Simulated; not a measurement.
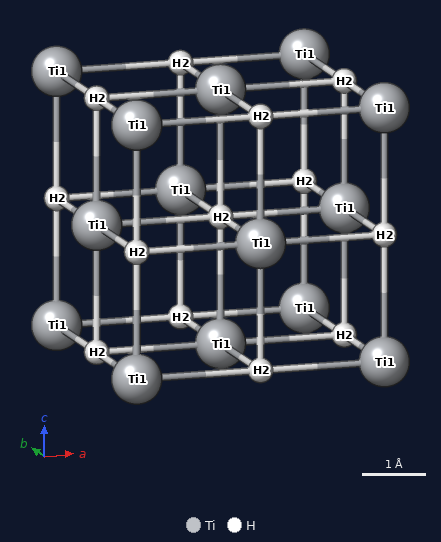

*The structure (ball-and-stick view of the cell 4 times as large as that of the calculation, set on its symmetry axes, seen slightly off an axis; atoms are numbered from 1 in the order of the input).*

Near neighbours in the crystal (not all of them lie inside the picture): Ti has 6 H at 2.09 Å; H has 6 Ti at 2.09 Å.

Single-point calculation of TiH

- system: TiH (Fm-3m, 2 atoms in the cell)
- method: DFT, PBE, dispersion d3bjatm, plane waves, PAW, no spin polarisation

The structure derives from an entry of the Crystallography Open Database. Figures and captions count atoms from 1; the log counts them from 0 in places.

## Input file
```yaml
crystal:
  lattice:
    - [0.0, 2.094930857, 2.094930857]
    - [2.094930857, 0.0, 2.094930857]
    - [2.094930857, 2.094930857, 0.0]
  atoms:
    - { symbol: Ti, position: [0.0, 0.0, 0.0] }
    - { symbol: H, position: [0.5, 0.5, 0.5] }
basis:
  ecutwfc: 420
kpoints:
  mp_grid: { grid: [14, 14, 14] }
hamiltonian:
  xc: pbe
  dispersion: d3bjatm
scf:
  occupations: { method: gaussian, width: 0.1 }
  eigensolver: { kind: davidson }
output:
  forces: true
  eigenvalues: true
  stress: true
```

Launched with:
```bash
dft run input.yaml --threads 2 --pin off --max-ram 5120MiB --backend cpu --events-out ev --progress --plain --runs-dir out
```

## Log
```
Engine: dft, aarch64-unknown-linux-gnu
Pseudopotentials: kind: paw
Pseudopotential: Ti, paw, valence charge 12, recommended cutoff 420 eV (normal), Ti.paw
Pseudopotential: H, paw, valence charge 1, recommended cutoff 420 eV (normal), H.paw
Functional definition: PBE
  parameter kappa = 0.804
  parameter beta = 0.06672455060314922
  exchange = pbe_x(kappa = kappa, mu = beta*pi^2/3)
  correlation = pbe_c(beta = beta)
Crystal: 2 atoms, lattice volume = 18.388 Å³
Basis set: ecut = 420 eV, 339 PW (Γ), exchange–correlation on 40×40×40 points (8 copies of the dense FFT grid, shifted against one another)
Bands: 11, of which v1, the nominal top of the filled ones, is band 7 counted from 1 (6 counted from 0)
Symmetry: 48 space group operations
Space group: Fm-3m (ITA 225), of the structure as read, at distance tolerance 2.6e-5 Å
k-points: 104 of 2744
Non-local potential: Ti, projectors of the file, l = 0: 3, l = 1: 2, l = 2: 3, l = 3: 1
Non-local potential: H, projectors of the file, l = 0: 2, l = 1: 1
PAW form: soft (Blöchl's): semilocal exchange-correlation on the pseudo side does not see the compensation charge
PAW one-centre angular grid: Ti, 590 points (default); XC on 64 Gauss nodes
PAW one-centre angular grid: H, 110 points (default); XC on 64 Gauss nodes
Initial density: superposition of atomic densities (neutral atoms: chi_scale 0, normalization atom), corrected by the library's trained network
Initial wavefunctions: pseudopotential atomic-orbital guess
Functional: x = pbe(κ = 0.804, μ = 0.2195149727645171), c = pbe(β = 0.06672455060314922)
SCF iter   1: F=—  HF=-2516.866515 eV  |F-HF|=—  |Δ(HF+E_count)|=         —  Δρ=6.01e-3  dr2=3.46e-3  ethr=1.77e-3  ⟨swp⟩=4.9  Hψ=4244  notcnv=0
preconditioner: auto → none  [metal: Δε(μ)=0.013 eV  Ē_g=6.578 eV  σ=0.100 eV  W_gap=0.07  n_scr=0 (ndim 8)  ℏωp=19.4 eV  f_vac=0.000  D(μ)=1.95/eV (n_scr^D=26)]
SCF iter   2: F=—  HF=-2516.867022 eV  |F-HF|=—  |Δ(HF+E_count)|=   5.07e-4  Δρ=2.95e-3  dr2=6.35e-4  ethr=2.66e-5  ⟨swp⟩=2.8  Hψ=1978  notcnv=0
SCF iter   3: F=—  HF=-2516.867334 eV  |F-HF|=—  |Δ(HF+E_count)|=   3.13e-4  Δρ=1.04e-3  dr2=1.57e-4  ethr=4.89e-6  ⟨swp⟩=3.0  Hψ=2059  notcnv=0
iter 4 solved again at ethr=3.52e-8 eV; its pass at ethr=1.20e-6 eV (dr2=4.58e-6 eV) is discarded
SCF iter   4: F=—  HF=-2516.867297 eV  |F-HF|=—  |Δ(HF+E_count)|=   3.73e-5  Δρ=2.33e-4  dr2=4.96e-6  ethr=3.52e-8  ⟨swp⟩=3.3  Hψ=4273  notcnv=0
iter 5 did not close the SCF: its close was put off for the readings that it lacked (scf_convergence_deferred on its scf_iter line)
SCF iter   5: F=-2516.867306 eV  HF=-2516.867306 eV  |F-HF|=1.57e-8  |Δ(HF+E_count)|=   9.13e-6  Δρ=2.28e-5  dr2=3.05e-8  ethr=3.52e-8  ⟨swp⟩=2.9  Hψ=1938  notcnv=0
SCF iter   6: F=-2516.867306 eV  HF=-2516.867306 eV  |F-HF|=4.37e-10  |Δ(HF+E_count)|=   3.16e-8  Δρ=2.77e-6  dr2=1.11e-9  ethr=2.35e-10  ⟨swp⟩=3.9  Hψ=2381  notcnv=0
SCF 1 converged in 6 iterations: F = -2516.867306 eV  dr2 = 1.11e-9
  Residual-converged pass: ⟨swp⟩=2.8  Hψ=1990  notcnv=0  max |occ|·‖R‖ = 6.7e-6 eV (tolerance 6.7e-6 eV)  dr2=1.31e-9  dr2_onsite=1.47e-10  max |Δocc| = 4.1e-9
  greatest PAW one-centre occupation: 0.999 electrons in one spin orbital (limit 2), on the Ti atom at site 0 (counted from 0), in its partial waves of l = 0
```

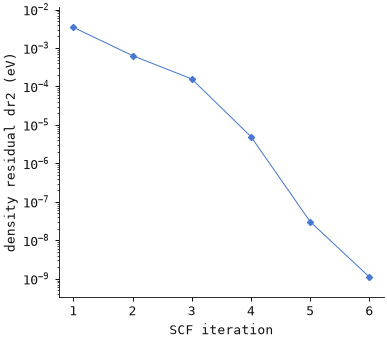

*Convergence of the self-consistent field: density residual dr2 against the SCF iteration.*

The residual falls at every step.

```
SCF converged after 6 iterations
Free energy (F): -2516.867306 eV
Harris-Foulkes:  -2516.867306 eV  (|F-HF|=4.37e-10)
Internal energy: -2516.857513 eV  (E = F + TS)
E sigma→0 (E₀):  -2516.862410 eV
Entropy (-TS):   -0.009793 eV (-4.896 meV/atom)
Fermi energy:    13.581572 eV
--- Per-component energies (eV) ---
  E_band       = -150.312380
  E_kinetic    = 287.907753
  E_local      = -800.063228  (includes V_loc(G=0)·N_el)
  E_nonlocal   = 9.615086
  E_hartree    = 329.559667
  E_xc         = -107.483353
  E_vxc        = -135.000397  (∫ρ·V_xc dr)
  E_paw        = -1048.378000  (= ΣΔE_a)
  E_vpaw       = -171.890908  (= ΣTr[D̂ρ^β])
  E_aug_tail   = -0.001133  (compensation charges beyond the density's cutoff)
  E_ewald      = -1187.337365
  E_disp       = -0.676940  (pairwise vdW)
  E_smearing   = -0.009793  (= −TS)
  E_closure    = 0.000000  (closes the sum)
  Σ components = -2516.867306   (vs F -2516.867306, Δ=0.00e0)
--- Forces (eV/Å), atoms counted from 1 ---
  atom   1  Ti    -0.00000000    -0.00000000     0.00000000
  atom   2  H      0.00000000     0.00000000     0.00000000
  max |Σ_I F_I| component: 6.74e-31 eV/Å
--- Stress (GPa, compression-positive) ---
       -5.447749      -0.000000       0.000000
       -0.000000      -5.447749      -0.000000
       -0.000000       0.000000      -5.447749
  P = ⅓ Tr σ = -5.4477 GPa (-54.477 kbar)
--- Band table (eV; the first three rows and the last of 104) ---
  k-point 0: bands = ["-43.1325", "-19.0854", "-19.0854", "-19.0854", "4.0850", "14.2420", "14.2420", "14.2420", "15.7530", "15.7530", "23.9581"]
  k-point 1: bands = ["-43.1274", "-19.1168", "-19.0891", "-19.0891", "4.2265", "14.1317", "14.2972", "14.2972", "15.7022", "15.7022", "23.3891"]
  k-point 2: bands = ["-43.1132", "-19.2040", "-19.0994", "-19.0994", "4.6392", "13.8116", "14.4139", "14.4139", "15.6142", "15.6142", "22.2394"]
  k-point 103: bands = ["-42.9954", "-19.5025", "-19.4269", "-19.3070", "7.4876", "12.5177", "13.1200", "15.1771", "17.1595", "19.4812", "20.0717"]
```

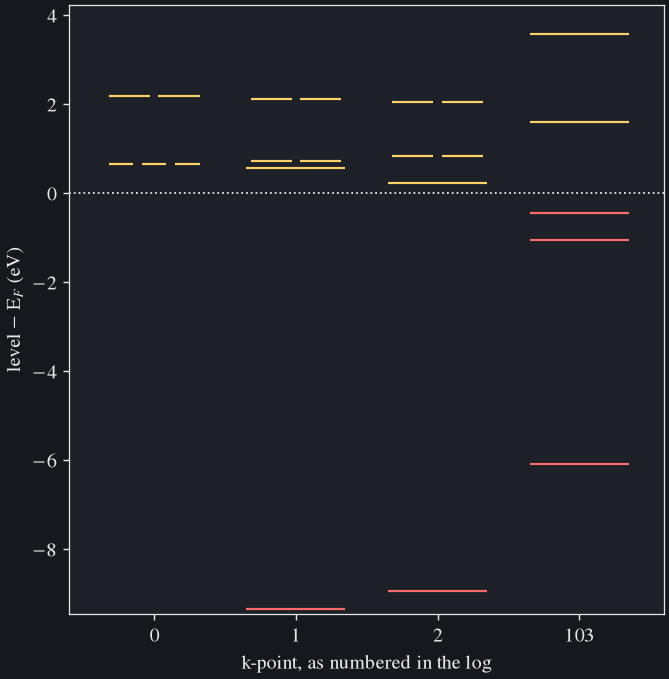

*Kohn–Sham levels near the Fermi level (dotted) at the few k-points that the log prints; levels within 0.02 eV of each other stand side by side.*

The system is metallic on the full mesh.

## Summary

- outcome: converged
- space group (tolerance 0.01 Å): Fm-3m (225)
- electrons treated: 13
- free energy: −2516.8673 eV
- Fermi energy: 13.582 eV
- gap on the k-point mesh: none (metallic)
- pressure: −5.45 GPa
- largest force (length of the vector): under 0.001 eV/Å
- hardware: 2 threads of Arm Neoverse V2, 24 GiB of memory available, shared host
- wall time: 1.1 s (CPU time 2 s)
- peak memory: 0.27 GiB

## Remarks

Settings chosen away from the usual ones: hamiltonian.dispersion set to d3bjatm; scf.eigensolver.kind set to davidson. The cell is under a tension of 5.4 GPa at this level, so it is not at its equilibrium volume.
